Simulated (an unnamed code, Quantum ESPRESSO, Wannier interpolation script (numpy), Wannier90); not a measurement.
# PtAu: spin Hall conductivity from Wannier functions, part 2 of 2

Aim: the intrinsic spin Hall conductivity of PtAu and its change with filling.

unnamed code; PBE, plane waves, spinors with spin–orbit coupling; Wannier interpolation.

So far. Step 2 (SCF on spinors): The run, held to time reversal, converged; its Fermi energy lies at 21.13 eV on this program's zero. Step 3 (Overlaps and projections): The run wrote the overlaps, projections and energies for the next step.

### 4. Berry-phase sums

Level of this step: Wannier interpolation of PBE plane-wave DFT on spinors with spin-orbit coupling, PAW potentials; rigid bands, intrinsic parts (Wannier interpolation script (numpy)).

The spin Berry curvature peaks sharply where spin–orbit coupling splits states near the Fermi energy, so the sum is repeated on finer meshes, and a temperature smooths the occupation step.

A script picks the subspace from the projections, lowers the spread by a short descent, and takes spin and orbital operators from the orthonormalised projections. Pairs of states closer than 0.02 eV are damped in the spin and orbital sums (the key broadening serves the optics alone). Meshes are rounded to multiples of the Wannier mesh, and the results are averaged over the point group, which imposes its zeros and equalities. The tops of the windows are set anew from the energies on the Wannier mesh. The key l_leaves_out drops the listed p shells from the orbital operator. 

File berry.in:

```
seed = w
model = projections
fermi_energy = 21.13099
temperature = 300
threads = 2
electrons = 21
meshes = 30 30 15  60 60 30  84 84 42
reduce_mesh = true
outer_window = 11.35 58.71
frozen_window = 11.35 24.13
subspace_iterations = 15
spread_steps = 150
start = atomic
l_leaves_out = 2 5  # p shells of the metals
broadening = 0.1
plane = -0.0 -0.5 -0.5  0 1 0  0 0 1
plane_points = 61
node_window = 0.2
node_mesh = 14
bands_file = bands.tsv
path = 0 0 0  0.5 -0 0  0.33333333 0.33333333 0  0 0 0  0 0 0.5  0.5 -0 0.5
check_window = 1.5
```

Command:

```
$ python berry.py berry.in
```

What it wrote:

```text
Wannier interpolation of Berry-phase quantities

 bands 86, functions 36, k-points 108 (6 6 3), neighbours 8
 states in the outer window: 62 to 69; frozen: 20 to 24
 subspace: Omega_I = 29.0770 A^2 after 15 iterations; least singular value of the projections 8.06e-02; spread descent 150 steps; share on the trial orbitals 0.9898
 total spread 37.8861 A^2
   n      centre (A)                     spread (A^2)
   1    1.5786    1.2938   -0.2050     1.0781
   2    1.2206    1.2214   -0.1527     1.0760
   3    1.4990    1.1663    0.5222     1.0942
   4    1.3704    1.1637    0.5270     1.0942
   5    0.8001    1.1443   -0.1285     1.1644
   6    1.9661    1.2066   -0.1609     1.1866
[...]
sums are averaged over 24 operations of the point group (12 with time reversal)
 Fermi level of the model for 21 electrons at 300 K: 21.1401 eV (+9 meV from the typed one)

 bands on the path within 1.5 eV of the Fermi level: miss against the run's own, r.m.s. 9.4 meV, largest 41 meV (780 levels)
 model ready after 33 s

 anomalous Hall conductivity at the Fermi level (S/cm)
   mesh            T = 0: yz          zx          xy    |  T: yz          zx          xy       seconds   points summed
   30   30   15          0.0         0.0         0.0  |         0.0         0.0         0.0      17.3     13500
   60   60   30          0.0         0.0         0.0  |         0.0         0.0         0.0      11.4      9072
   84   84   42          0.0         0.0         0.0  |         0.0         0.0         0.0      26.1     20736
 mesh 30 30 15: spin Hall z:xy x:yz y:zx     609.1    1743.2    1863.0; orbital    1189.3    -247.4     742.9; Nernst   0.000   0.000   0.000
 mesh 60 60 30: spin Hall z:xy x:yz y:zx     657.1    1773.8    1883.5; orbital    1231.7    -222.6     741.8; Nernst   0.000   0.000   0.000
 mesh 84 84 42: spin Hall z:xy x:yz y:zx     662.8    1730.5    1882.4; orbital    1243.1    -215.6     755.1; Nernst   0.000   0.000   0.000
 largest part removed by the averaging on the shifted mesh 30 30 15 (noise of model and mesh): ahc 37, shc 135, ohc 101

 at the Fermi level, T = 300 K: states below 21.000, density of states 1.031 /eV a cell
[...]
plasma energies xx yy zz (eV):    6.388    6.388    5.302
[...]
spin Hall conductivity ((hbar/e) S/cm); rows current, columns field
   x         0.0        0.0        0.0
             0.0        0.0     1730.5
             0.0    -1882.4        0.0
   y         0.0        0.0    -1730.5
             0.0        0.0        0.0
          1882.4        0.0        0.0
   z         0.0      662.8        0.0
          -662.8        0.0        0.0
             0.0        0.0        0.0
 orbital (atom-centred) Hall conductivity ((hbar/e) S/cm); rows current, columns field
   x         0.0        0.0        0.0
             0.0        0.0     -215.6
             0.0     -755.1        0.0
   y         0.0        0.0      215.6
             0.0        0.0        0.0
           755.1        0.0        0.0
   z         0.0     1243.1        0.0
         -1243.1        0.0        0.0
             0.0        0.0        0.0
[...]
curvature map on 61 x 61 points: largest |Omega| x y z (A^2)      113.8       96.3       79.3

 touching points of neighbouring bands within 0.2 eV: 6 found (2 s; the search isn't exhaustive)
    k (fractional)              lower band  E-EF (eV)  Chern number
  -0.3174   0.3828  -0.0087       21      -0.001 line or unresolved
  -0.4361   0.4371  -0.0492       19       0.129 line or unresolved
   0.3839  -0.0075  -0.4744       22       0.164       +1
   0.0044   0.3742  -0.4731       22       0.134       -1
   0.0062  -0.3822  -0.4741       22       0.155       -1
  -0.3801   0.0036  -0.4733       22       0.147       -1

 done after 96 s
```

Wall time 97 s (2 threads of Arm Neoverse V2, shared host); peak memory 0.53 GiB.

The model follows the run's bands within 1.5 eV of the Fermi energy to 9.4 meV r.m.s. and 41 meV at worst, inside the 50 and 400 meV that were set as limits.

Wannier model against the run's bands. Electronic bands along the path, in eV, zero at the Fermi level of the self-consistent run; # counts the bands kept:

```
point    #19    #20    #21    #22    #23    #24    #25    #26
    Γ  -0.99  -0.99  -0.98  -0.98  -0.21  -0.21   3.83   3.83
    M   0.49   0.49   1.44   1.44   3.10   3.10   6.34   6.34
    K  -1.09  -0.84   3.40   3.47   4.00   4.10   5.62   5.89
    Γ  -0.99  -0.99  -0.98  -0.98  -0.21  -0.21   3.83   3.83
    A  -1.86  -1.85  -0.92  -0.92  -0.38  -0.38  12.19  12.21
    L   0.46   0.46   0.88   0.88   1.37   1.37   5.15   5.16
```

The same for DFT:

```
point    #19    #20    #21    #22    #23    #24    #25    #26
    Γ  -0.99  -0.99  -0.98  -0.98  -0.21  -0.21   3.83   3.83
    M   0.49   0.49   1.44   1.44   3.06   3.06   6.20   6.20
    K  -1.09  -0.84   3.37   3.43   3.92   4.02   4.90   5.14
    Γ  -0.99  -0.99  -0.98  -0.98  -0.21  -0.21   3.83   3.83
    A  -1.86  -1.86  -0.93  -0.93  -0.38  -0.38  10.84  10.84
    L   0.46   0.46   0.91   0.91   1.39   1.39   5.03   5.03
```

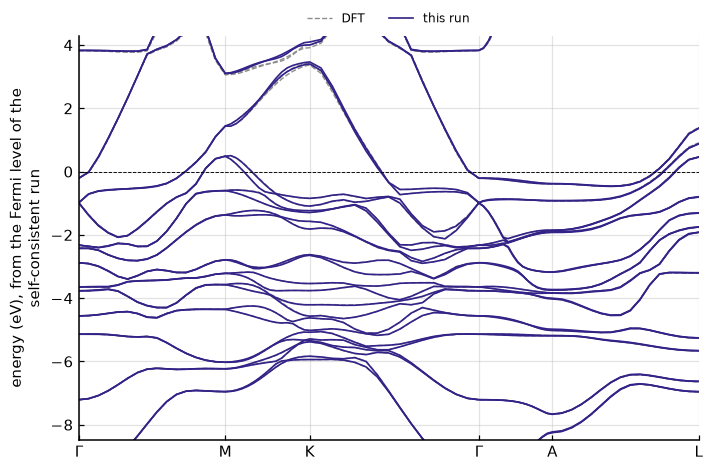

Electronic bands along the path; dashed: DFT.

On the meshes from coarse to fine the spin Hall component z:xy at 300 K reads 609, 657 and 663 (hbar/e) S/cm. The last step changes it by under 1 %, so at the Fermi energy the sum has settled for this model.

T = 300 K, mesh [84, 84, 42]. The spin Hall conductivity by shift of the Fermi energy, zero at the neutral filling; values in (hbar/e) S/cm:

| shift of the Fermi energy (eV) | z:xy | x:yz | y:zx |
| --- | --- | --- | --- |
| -1.4 | 923 | 152 | 2047 |
| -1.2 | 873 | -9.40 | 1422 |
| -1.0 | 835 | 970 | 1376 |
| -0.8 | 327 | 1828 | 1597 |
| -0.6 | 452 | 1670 | 1642 |
| -0.4 | 1046 | 1587 | 1744 |
| -0.2 | 760 | 1727 | 1895 |
| 0.0 | 663 | 1730 | 1882 |
| 0.2 | 748 | 1555 | 1736 |
| 0.4 | 894 | 1451 | 1503 |
| 0.6 | 714 | 1396 | 1536 |
| 0.8 | 512 | 1178 | 1219 |
| 1.0 | 294 | 1095 | 1088 |
| 1.2 | 217 | 1048 | 995 |
| 1.4 | 201 | 1029 | 884 |

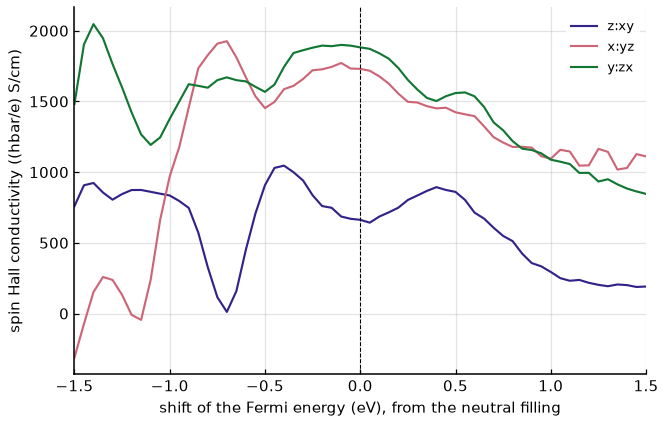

Spin Hall conductivity against shift of the Fermi energy.

The orbital current is built from atom-centred L of d and f shells and p of p-block atoms; its size, and at times its sign, hang on that choice and on the model.

T = 300 K, mesh [84, 84, 42]. Orbital Hall conductivity against shift of the Fermi energy, zero at the neutral filling; values in (hbar/e) S/cm:

| shift of the Fermi energy (eV) | z:xy | x:yz | y:zx |
| --- | --- | --- | --- |
| -1.50 | 3368 | 3745 | 3493 |
| -1.25 | 2608 | 2675 | 2711 |
| -1.00 | 2058 | 325 | 2177 |
| -0.75 | 1949 | 153 | 1790 |
| -0.50 | 1557 | -934 | 824 |
| -0.25 | 1374 | -222 | 814 |
| 0.00 | 1243 | -216 | 755 |
| 0.25 | 1018 | -198 | 653 |
| 0.50 | 611 | -84.2 | 556 |
| 0.75 | 263 | 15.7 | 381 |
| 1.00 | 295 | 134 | 399 |
| 1.25 | 377 | 254 | 450 |
| 1.50 | 464 | 334 | 523 |

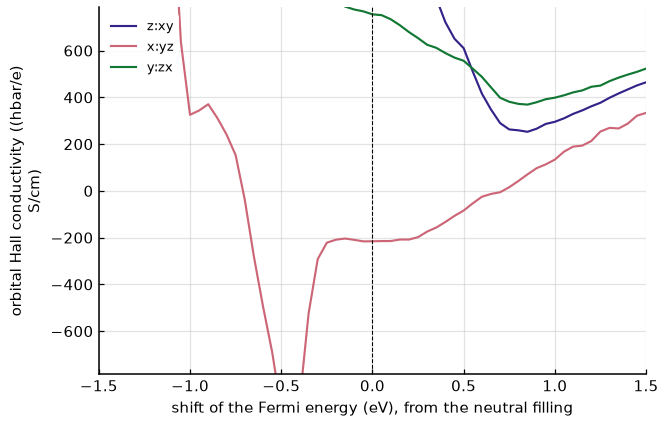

Orbital Hall conductivity against shift of the Fermi energy.

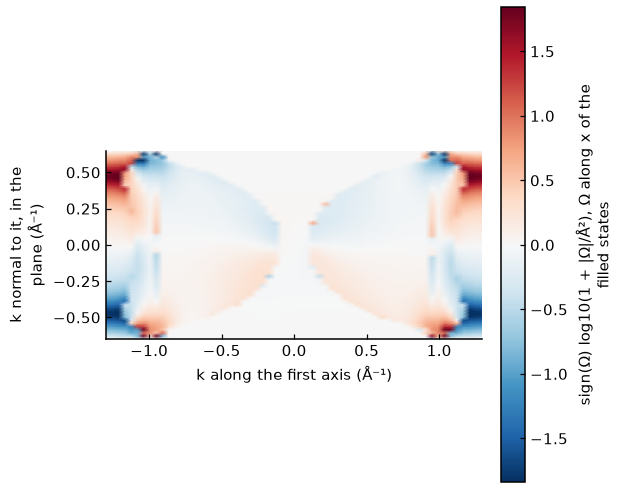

Sign(Ω) log10(1 + |Ω|/Å²), Ω along x of the filled states over k along [0.0, 1.0, 0.0] and k along [0.0, 0.0, 1.0].

Touching points found near the Fermi energy:

```
     k1       k2       k3  lower band of the model  E - EF (eV)  Chern number (0: line or unresolved)
-0.3174   0.3828  -0.0087                       21       -0.001                                     0
-0.4361   0.4371  -0.0492                       19        0.129                                     0
 0.3839  -0.0075  -0.4744                       22        0.164                                     1
 0.0044   0.3742  -0.4731                       22        0.134                                    -1
 0.0062  -0.3822  -0.4741                       22        0.155                                    -1
-0.3801   0.0036  -0.4733                       22        0.147                                    -1
```

### 5. Another try

One choice of the model is changed to see whether the results hang on it: a narrow outer window.

File berry.in:

```
seed = w
model = projections
fermi_energy = 21.13099
temperature = 300
threads = 2
electrons = 21
meshes = 30 30 15  60 60 30
reduce_mesh = true
frozen_window = 11.35 24.13
subspace_iterations = 15
spread_steps = 150
start = atomic
l_leaves_out = 2 5  # p shells of the metals
broadening = 0.1
outer_window = 11.35 42.14
bands_file = bands.tsv
path = 0 0 0  0.5 -0 0  0.33333333 0.33333333 0  0 0 0  0 0 0.5  0.5 -0 0.5
check_window = 1.5
```

Command:

```
$ python berry.py berry.in
```

What it wrote:

```text
Wannier interpolation of Berry-phase quantities

 bands 86, functions 36, k-points 108 (6 6 3), neighbours 8
 states in the outer window: 36 to 40; frozen: 20 to 24
 subspace: Omega_I = 41.1698 A^2 after 15 iterations; least singular value of the projections 2.84e-13; spread descent 107 steps; share on the trial orbitals 0.9898
 total spread 68.5576 A^2
   n      centre (A)                     spread (A^2)
   1    1.3950    0.8090    0.0010     2.0144
   2    1.4000    0.8106    0.0016     1.9742
   3    1.3994    0.8095   -0.0014     3.6066
   4    1.4001    0.8093   -0.0023     3.6162
   5    1.4184    0.8552   -0.0032     4.1638
   6    1.4020    0.8331    0.0080     3.9893
[...]
sums are averaged over 24 operations of the point group (12 with time reversal)
 Fermi level of the model for 21 electrons at 300 K: 21.1627 eV (+32 meV from the typed one)

 bands on the path within 1.5 eV of the Fermi level: miss against the run's own, r.m.s. 18.0 meV, largest 110 meV (774 levels)
 model ready after 20 s

 anomalous Hall conductivity at the Fermi level (S/cm)
   mesh            T = 0: yz          zx          xy    |  T: yz          zx          xy       seconds   points summed
   30   30   15          0.0         0.0         0.0  |         0.0         0.0         0.0      17.2     13500
   60   60   30          0.0         0.0         0.0  |         0.0         0.0         0.0      11.5      9072
 mesh 30 30 15: spin Hall z:xy x:yz y:zx     684.2    1617.7    1873.9; orbital    1602.1     188.2    1234.9; Nernst   0.000   0.000   0.000
 mesh 60 60 30: spin Hall z:xy x:yz y:zx     681.2    1717.9    1908.3; orbital    1620.7     268.8    1263.6; Nernst   0.000   0.000   0.000
 largest part removed by the averaging on the shifted mesh 30 30 15 (noise of model and mesh): ahc 66, shc 175, ohc 135

 at the Fermi level, T = 300 K: states below 20.996, density of states 0.995 /eV a cell
[...]
plasma energies xx yy zz (eV):    6.411    6.411    5.299
[...]
spin Hall conductivity ((hbar/e) S/cm); rows current, columns field
   x         0.0        0.0        0.0
             0.0        0.0     1717.9
             0.0    -1908.3        0.0
   y         0.0        0.0    -1717.9
             0.0        0.0        0.0
          1908.3        0.0        0.0
   z         0.0      681.2        0.0
          -681.2        0.0        0.0
             0.0        0.0        0.0
 orbital (atom-centred) Hall conductivity ((hbar/e) S/cm); rows current, columns field
   x         0.0        0.0        0.0
             0.0        0.0      268.8
             0.0    -1263.6        0.0
   y         0.0        0.0     -268.8
             0.0        0.0        0.0
          1263.6        0.0        0.0
   z         0.0     1620.7        0.0
         -1620.7        0.0        0.0
             0.0        0.0        0.0
[...]
done after 49 s
```

Wall time 50 s (2 threads); peak memory 0.53 GiB.

This step gave:

- gauge-invariant spread: 41.17 Å²
- miss along the path near the Fermi energy, r.m.s.: 0.01802 eV
- miss along the path near the Fermi energy, largest: 0.1098 eV
- total spread: 68.56 Å²

On the same mesh the spin Hall value goes from 657 to 681 (hbar/e) S/cm, a change of 3.6 %, so on this mesh it hardly hangs on this choice.

### 6. A variant

One choice of the model is changed to see whether the results hang on it: another start of the spread descent.

Changes to berry.in since step 5:

```diff
@@ -8,2 +8,3 @@
 reduce_mesh = true
+outer_window = 11.35 58.71
 frozen_window = 11.35 24.13
@@ -11,6 +12,5 @@
 spread_steps = 150
-start = atomic
 l_leaves_out = 2 5  # p shells of the metals
 broadening = 0.1
-outer_window = 11.35 42.14
+start = sp3
 bands_file = bands.tsv
```

Command:

```
$ python berry.py berry.in
```

What it wrote:

```text
Wannier interpolation of Berry-phase quantities

 bands 86, functions 36, k-points 108 (6 6 3), neighbours 8
 states in the outer window: 62 to 69; frozen: 20 to 24
 subspace: Omega_I = 29.0770 A^2 after 15 iterations; least singular value of the projections 8.06e-02; spread descent 150 steps; share on the trial orbitals 0.9898
 total spread 36.9907 A^2
   n      centre (A)                     spread (A^2)
   1    1.8219    1.0477    0.4723     1.1010
   2    1.8219    1.0477    0.4723     1.1010
   3    1.0764    0.3903    0.4454     1.1551
   4    1.0764    0.3903    0.4454     1.1551
   5    1.3533    0.3044   -0.4389     1.1092
   6    1.3533    0.3044   -0.4389     1.1092
[...]
sums are averaged over 24 operations of the point group (12 with time reversal)
 Fermi level of the model for 21 electrons at 300 K: 21.1370 eV (+6 meV from the typed one)

 bands on the path within 1.5 eV of the Fermi level: miss against the run's own, r.m.s. 8.3 meV, largest 36 meV (780 levels)
 model ready after 28 s

 anomalous Hall conductivity at the Fermi level (S/cm)
   mesh            T = 0: yz          zx          xy    |  T: yz          zx          xy       seconds   points summed
   30   30   15          0.0         0.0         0.0  |         0.0         0.0         0.0      17.0     13500
   60   60   30          0.0         0.0         0.0  |         0.0         0.0         0.0      11.5      9072
 mesh 30 30 15: spin Hall z:xy x:yz y:zx     633.7    1713.7    1868.6; orbital    1207.6    -241.8     773.0; Nernst   0.000   0.000   0.000
 mesh 60 60 30: spin Hall z:xy x:yz y:zx     677.0    1756.2    1861.2; orbital    1240.6    -206.5     766.9; Nernst   0.000   0.000   0.000
 largest part removed by the averaging on the shifted mesh 30 30 15 (noise of model and mesh): ahc 38, shc 128, ohc 111

 at the Fermi level, T = 300 K: states below 20.995, density of states 1.042 /eV a cell
[...]
plasma energies xx yy zz (eV):    6.456    6.456    5.236
[...]
spin Hall conductivity ((hbar/e) S/cm); rows current, columns field
   x         0.0        0.0        0.0
             0.0        0.0     1756.2
             0.0    -1861.2        0.0
   y         0.0        0.0    -1756.2
             0.0        0.0        0.0
          1861.2        0.0        0.0
   z         0.0      677.0        0.0
          -677.0        0.0        0.0
             0.0        0.0        0.0
 orbital (atom-centred) Hall conductivity ((hbar/e) S/cm); rows current, columns field
   x         0.0        0.0        0.0
             0.0        0.0     -206.5
             0.0     -766.9        0.0
   y         0.0        0.0      206.5
             0.0        0.0        0.0
           766.9        0.0        0.0
   z         0.0     1240.6        0.0
         -1240.6        0.0        0.0
             0.0        0.0        0.0
[...]
done after 56 s
```

Run time: 57 s. Hardware: 2 threads; peak memory 0.53 GiB.

This step gave:

```
gauge-invariant spread                             : 29.08 Å²
miss along the path near the Fermi energy, r.m.s.  : 0.008332 eV
miss along the path near the Fermi energy, largest : 0.03554 eV
total spread                                       : 36.99 Å²
```

On the same mesh the spin Hall value goes from 657 to 677 (hbar/e) S/cm, a change of 3.0 %, so on this mesh it hardly hangs on this choice.

### 7. A check by hand

The volume an atom is 16.41 Å³, and its cube root, d = 2.54 Å, serves as a length scale. One conductance quantum over that length gives (e²/h)/d = 3.874×10⁻⁵ S / 2.54×10⁻⁸ cm = 1525 S/cm. The computed 663 (ħ/e) × S/cm is 0.43 of that. For a sample with a resistivity of 50 μΩ cm (σ = 2×10⁴ S/cm, a value assumed for the example) the spin Hall angle, θ = (2e/ħ) σ_s/σ, would be 2 × 663/20000 = 6.6 %; authors who leave out the factor 2 quote half of that.

### 8. Outcome

| Property | Result |
| --- | --- |
| spin Hall conductivity z:xy (spin:current,field) at 300 K | 663 (hbar/e) S/cm |
| orbital Hall conductivity z:xy at 300 K, atom-centred L of d and f shells and p of p-block atoms | 1243 (hbar/e) S/cm |
| Wannier functions | 36, miss along the path 9.4 meV r.m.s. near the Fermi energy |

**Reading.** The spin Hall conductivity z:xy is 663 (hbar/e) S/cm, a sizeable value. Within ±1.0 eV this spin Hall component is largest in size, about 1046, with the Fermi energy shifted by -0.40 eV; away from zero shift the mesh wasn't checked. The largest component of the tensor is another one, x:zy with -1882 on the last mesh and -1884 on the one before. Along the transition series the intrinsic spin Hall conductivity tends to be negative up to about seven s and d electrons an atom and positive beyond, following the sign of L·S. This crystal has 10, and its sign follows the trend. The curvature on the map reaches about 114 Å². The search found 4 touching points with a Chern number within 0.2 eV of the Fermi energy; their charges sum to -2, so the list is not whole. Only the intrinsic part is computed; wherever there are carriers, scattering adds side-jump and skew parts of either sign. The cell comes from a database of computed structures and need not be a phase that has been made.

[Logs and program files are shortened in this print: banners, set-up blocks, solver, clock and traceback lines can be left out without a mark of their own.]

[Logs are printed without paths, hosts, clocks, repeated set-up lines and the standing remarks that a program may print on its own settings, such as how far it seeks lower states.]

[Hosts, paths, dates, database ids (printed as entryN), source tags and the programs' standing remarks are cut or masked in the printed files.]

[Where a cell is said to come from a database of computed structures, the database is the Materials Project.]

[Lattice constants of own cells that a recipe calls measured were typed without a cited source.]

[This study's Quantum ESPRESSO runs used version 7.5.]
